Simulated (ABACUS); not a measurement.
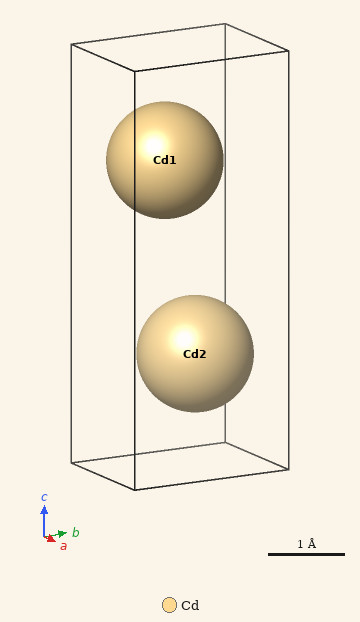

Figure 1. The structure as given in the input (spheres-only view of the cell of the calculation, seen slightly off an axis; atoms are numbered from 1 in the order of the input).

**Band-structure run of Cd (part 1 of 2)**

System: Cd (2 atoms in the cell).
Method: Kohn-Sham DFT of a periodic cell, PBE, unnamed-code NC PBE, no spin polarisation (ABACUS 3.10.1).

The structure derives from an entry of the Crystallography Open Database.

**Output**
```
ABACUS v3.10.1

               Atomic-orbital Based Ab-initio Computation at UStc

 ------------------------------------------------------------------------------------

 READING GENERAL INFORMATION
                           global_out_dir = OUT.Cd/
                           global_in_card = INPUT
                               pseudo_dir = ./
                              orbital_dir = ./
                                    DSIZE = 4
                                    GSIZE = 1

 READING UNITCELL INFORMATION
                                    ntype = 1
                  lattice constant (Bohr) = 1.88973
              lattice constant (Angstrom) = 1

 READING ATOM TYPE 1
                               atom label = Cd
                      L=0, number of zeta = 3
                      L=1, number of zeta = 2
                      L=2, number of zeta = 2
                      L=3, number of zeta = 1
             number of atom for this type = 2

                        TOTAL ATOM NUMBER = 2
DIRECT COORDINATES
    atom                   x                   y                   z     mag                  vx                  vy                  vz
taud_Cd1            0.6666666667        0.3333333333        0.7500000000  0.0000        0.0000000000        0.0000000000        0.0000000000
taud_Cd2            0.3333333333        0.6666666667        0.2500000000  0.0000        0.0000000000        0.0000000000        0.0000000000

                          Volume (Bohr^3) = 291.33
                             Volume (A^3) = 43.1706

 Lattice vectors: (Cartesian coordinate: in unit of a_0)
             +2.97887                  +0                  +0
             -1.48944            +2.57978                  +0
                   +0                  +0            +5.61765
 Reciprocal vectors: (Cartesian coordinate: in unit of 2 pi/a_0)
            +0.335698           +0.193815                  -0
                   -0            +0.38763                  -0
                   +0                  -0            +0.17801
 The esolver type has been set to : ksdft_lcao

                PAO radial cut off (Bohr) = 10

 Read in pseudopotential file is Cd.upf
                     pseudopotential type = NC
          exchange-correlation functional = PBE
                 nonlocal core correction = 1
                        valence electrons = 20
                                     lmax = 3
                           number of zeta = 4
                     number of projectors = 7
                           L of projector = 0
                           L of projector = 0
                           L of projector = 1
                           L of projector = 1
                           L of projector = 2
                           L of projector = 2
                           L of projector = 3
     initial pseudo atomic orbital number = 20

 SETUP THE ELECTRONS NUMBER
            electron number of element Cd = 20
      total electron number of element Cd = 40
            AUTOSET number of electrons:  = 40
                           occupied bands = 20
                                   NLOCAL = 52
                                   NBANDS = 30
                                   NBANDS = 30
                                   NLOCAL = 52

%%%%%%%%%%%%%%%%%%%%%%%%%%%%%%%%%%%%%%%%%%%%%%%%%%%%%%%%%%%%%%%%%%%%%%%%%%%%%%%%%%%%%%%%%%%%%%%%%%%%%%%%%%
 Warning: the number of valence electrons in pseudopotential > 12 for Cd: [Kr] 4d10 5s2
 Pseudopotentials with additional electrons can yield (more) accurate outcomes, but may be less efficient.
 If you're confident that your chosen pseudopotential is appropriate, you can safely ignore this warning.
%%%%%%%%%%%%%%%%%%%%%%%%%%%%%%%%%%%%%%%%%%%%%%%%%%%%%%%%%%%%%%%%%%%%%%%%%%%%%%%%%%%%%%%%%%%%%%%%%%%%%%%%%%

 SETUP THE PLANE WAVE BASIS
 energy cutoff for charge/potential (unit:Ry) = 400
            fft grid for charge/potential = [ 36, 36, 72 ]
                        fft grid division = [ 4, 4, 3 ]
        big fft grid for charge/potential = [ 9, 9, 24 ]
                                     nbxx = 486
                                     nrxx = 23328

 SETUP PLANE WAVES FOR CHARGE/POTENTIAL
                    number of plane waves = 39277
                         number of sticks = 859

 PARALLEL PW FOR CHARGE/POTENTIAL
     PROC   COLUMNS(POT)             PW
        1            215           9823
        2            215           9823
        3            215           9817
        4            214           9814
 --------------- sum -------------------
        4            859          39277
                            number of |g| = 1721
                                  max |g| = 36.146
                                  min |g| = 0.150257

----------- Double Check Mixing Parameters Begin ------------
mixing_type: broyden
mixing_beta: 0.7
mixing_gg0: 1
mixing_gg0_min: 0.1
mixing_ndim: 8
----------- Double Check Mixing Parameters End ------------

 LATTICE VECTORS: (CARTESIAN COORDINATE: IN UNIT OF A0)
             +2.97887                  +0                  +0
             -1.48944            +2.57978                  +0
                   +0                  +0            +5.61765
                       right hand lattice = 1
                                   NORM_A = 2.97887
                                   NORM_B = 2.97887
                                   NORM_C = 5.61765
                           ALPHA (DEGREE) = 90
                           BETA  (DEGREE) = 90
                           GAMMA (DEGREE) = 120

 The lattice vectors have been changed (STRU_SIMPLE.cif)

(for optimal symmetric configuration:)
                             BRAVAIS TYPE = 4
                     BRAVAIS LATTICE NAME = 04. Hexagonal cell
                                    ibrav = 4
                                    IBRAV = 4
                                  BRAVAIS = HEXAGONAL CELL
                       LATTICE CONSTANT A = 2.97887
                                C/A RATIO = 1.88583
Original cell was already a primitive cell.
                        ROTATION MATRICES = 24
              PURE POINT GROUP OPERATIONS = 12
                   SPACE GROUP OPERATIONS = 24
                                       C2 = 3
                                       C3 = 2
                                       C4 = 0
                                       C6 = 0
                                       S1 = 3
                                       S3 = 0
                                       S4 = 0
                                       S6 = 2
                              POINT GROUP = D_3d
                                       C2 = 7
                                       C3 = 2
                                       C4 = 0
                                       C6 = 2
                                       S1 = 7
                                       S3 = 2
                                       S4 = 0
                                       S6 = 2
               POINT GROUP IN SPACE GROUP = D_6h

 SETUP K-POINTS
                                    nspin = 1
                   Input type of k points = Monkhorst-Pack(Gamma)
                                   nkstot = 405
                       right hand lattice = 1
(for reciprocal lattice: )
                             BRAVAIS TYPE = 4
                     BRAVAIS LATTICE NAME = 04. Hexagonal cell
                                    ibrav = 4
                       right hand lattice = 1
(for k-lattice: )
                             BRAVAIS TYPE = 4
                     BRAVAIS LATTICE NAME = 04. Hexagonal cell
                                    ibrav = 4
                       right hand lattice = 1
                        ROTATION MATRICES = 24
                               nkstot_ibz = 36
K-POINTS REDUCTION ACCORDING TO SYMMETRY
     IBZ    DIRECT_X    DIRECT_Y    DIRECT_Z  WEIGHT  ibz2bz
       1  0.00000000  0.00000000  0.00000000  0.0025       0
       2 -0.11111111  0.11111111  0.00000000  0.0148       1
       3 -0.22222222  0.22222222  0.00000000  0.0148       2
       4 -0.33333333  0.33333333  0.00000000  0.0148       3
       5 -0.44444444  0.44444444  0.00000000  0.0148       4
       6 -0.11111111  0.22222222  0.00000000  0.0148      10
       7 -0.22222222  0.33333333  0.00000000  0.0296      11
       8 -0.33333333  0.44444444  0.00000000  0.0296      12
       9  0.44444444  0.44444444  0.00000000  0.0148      13
      10 -0.22222222  0.44444444  0.00000000  0.0148      20
      11  0.44444444  0.33333333  0.00000000  0.0296      21
      12  0.33333333  0.33333333  0.00000000  0.0049      30
      13  0.00000000  0.00000000  0.20000000  0.0049      81
      14 -0.11111111  0.11111111  0.20000000  0.0296      82
      15 -0.22222222  0.22222222  0.20000000  0.0296      83
      16 -0.33333333  0.33333333  0.20000000  0.0296      84
      17 -0.44444444  0.44444444  0.20000000  0.0296      85
      18 -0.11111111  0.22222222  0.20000000  0.0296      91
      19 -0.22222222  0.33333333  0.20000000  0.0593      92
      20 -0.33333333  0.44444444  0.20000000  0.0593      93
      21  0.44444444  0.44444444  0.20000000  0.0296      94
      22 -0.22222222  0.44444444  0.20000000  0.0296     101
      23  0.44444444  0.33333333  0.20000000  0.0593     102
      24  0.33333333  0.33333333  0.20000000  0.0099     111
      25  0.00000000  0.00000000  0.40000000  0.0049     162
      26 -0.11111111  0.11111111  0.40000000  0.0296     163
      27 -0.22222222  0.22222222  0.40000000  0.0296     164
      28 -0.33333333  0.33333333  0.40000000  0.0296     165
      29 -0.44444444  0.44444444  0.40000000  0.0296     166
      30 -0.11111111  0.22222222  0.40000000  0.0296     172
[... 6 further k points ...]

                               nkstot now = 36
[... K-POINTS DIRECT COORDINATES: 36 rows ...]

           k-point number in this process = 36
       minimum distributed K point number = 36
[... stars of the k points ...]

[... K-POINTS CARTESIAN COORDINATES: 36 rows ...]

[... K-POINTS DIRECT COORDINATES: 36 rows ...]

 SETUP PLANE WAVES FOR WAVE FUNCTIONS
     energy cutoff for wavefunc (unit:Ry) = 100
              fft grid for wave functions = [ 36, 36, 72 ]
                    number of plane waves = 6541
                         number of sticks = 265

 PARALLEL PW FOR WAVE FUNCTIONS
     PROC   COLUMNS(POT)             PW
        1             66           1634
        2             64           1640
        3             68           1634
        4             67           1633
 --------------- sum -------------------
        4            265           6541

 SET NONLOCAL PSEUDOPOTENTIAL PROJECTORS
 max number of nonlocal projetors among all species is 7

 -------------------------------------------
 SELF-CONSISTENT
 -------------------------------------------

 SETUP SEARCHING RADIUS FOR PROGRAM TO SEARCH ADJACENT ATOMS
                  longest orb rcut (Bohr) = 7
   longest nonlocal projector rcut (Bohr) = 1.6
                     search radius (Bohr) = 17.2
              searching radius is (Bohr)) = 17.2
         searching radius unit is (Bohr)) = 1.89
                         PeriodicBoundary = 1
                        Radius(unit:lat0) = 9.1
                                   glayer = [ 5, 5, 3 ]
                             glayer_minus = [ 4, 4, 2 ]

Find the coordinate range of the input atom(unit:lat0).
                                  min_tau = [ -17.9, -9.46, -9.83 ]
                                  max_tau = [ 19.4, 12, 15.4 ]
                                BoxNumber = [ 9, 9, 5 ]

 SETUP EXTENDED REAL SPACE GRID FOR GRID INTEGRATION
                          real space grid = [ 36, 36, 72 ]
                 big cell numbers in grid = [ 9, 9, 24 ]
             meshcell numbers in big cell = [ 4, 4, 3 ]
                        extended fft grid = [ 13, 13, 16 ]
                dimension of extened grid = [ 36, 36, 57 ]
                            UnitCellTotal = 75
              Atom number in sub-FFT-grid = 2
    Local orbitals number in sub-FFT-grid = 52
                                ParaV.nnr = 31434
                                 init_chg = atomic

 LCAO ALGORITHM --------------- ION=   1  ELEC=   1--------------------------------

 Density error is 0.0213081413169
----------------------------------------------------------
     Energy           Rydberg                 eV
----------------------------------------------------------
 E_KohnSham     -700.7493038563      -9534.1834019786
 E_Harris       -704.5579829073      -9586.0031389258
 E_Fermi        1.1268965135         15.3322136402
----------------------------------------------------------

 LCAO ALGORITHM --------------- ION=   1  ELEC=   2--------------------------------

 Density error is 0.00854966510773
----------------------------------------------------------
     Energy           Rydberg                 eV
----------------------------------------------------------
 E_KohnSham     -700.7563961276      -9534.2798972810
 E_Harris       -699.6996527341      -9519.9021658045
 E_Fermi        1.1122375924         15.1327687871
----------------------------------------------------------

 LCAO ALGORITHM --------------- ION=   1  ELEC=   3--------------------------------

 Density error is 0.00363474968843
----------------------------------------------------------
     Energy           Rydberg                 eV
----------------------------------------------------------
 E_KohnSham     -700.7568630980      -9534.2862507385
 E_Harris       -700.7334352146      -9533.9674980324
 E_Fermi        1.1136509204         15.1519981000
----------------------------------------------------------

 LCAO ALGORITHM --------------- ION=   1  ELEC=   4--------------------------------

 Density error is 8.42297532409e-05
----------------------------------------------------------
     Energy           Rydberg                 eV
----------------------------------------------------------
 E_KohnSham     -700.7568685746      -9534.2863252517
 E_Harris       -700.7633576291      -9534.3746133681
 E_Fermi        1.1127241903         15.1393892905
----------------------------------------------------------

 LCAO ALGORITHM --------------- ION=   1  ELEC=   5--------------------------------

 Density error is 1.39957108176e-05
----------------------------------------------------------
     Energy           Rydberg                 eV
----------------------------------------------------------
 E_KohnSham     -700.7568686009      -9534.2863256096
 E_Harris       -700.7544953544      -9534.2540359349
 E_Fermi        1.1126979305         15.1390320078
----------------------------------------------------------

 LCAO ALGORITHM --------------- ION=   1  ELEC=   6--------------------------------

 Density error is 1.14634641903e-06
----------------------------------------------------------
     Energy           Rydberg                 eV
----------------------------------------------------------
 E_KohnSham     -700.7568686037      -9534.2863256475
 E_Harris       -700.7570550349      -9534.2888621747
 E_Fermi        1.1127032343         15.1391041691
----------------------------------------------------------

 LCAO ALGORITHM --------------- ION=   1  ELEC=   7--------------------------------

 Density error is 5.75908936103e-08
----------------------------------------------------------
     Energy           Rydberg                 eV
```

Command: `OMP_NUM_THREADS=1 mpirun -np 4 abacus > log`.
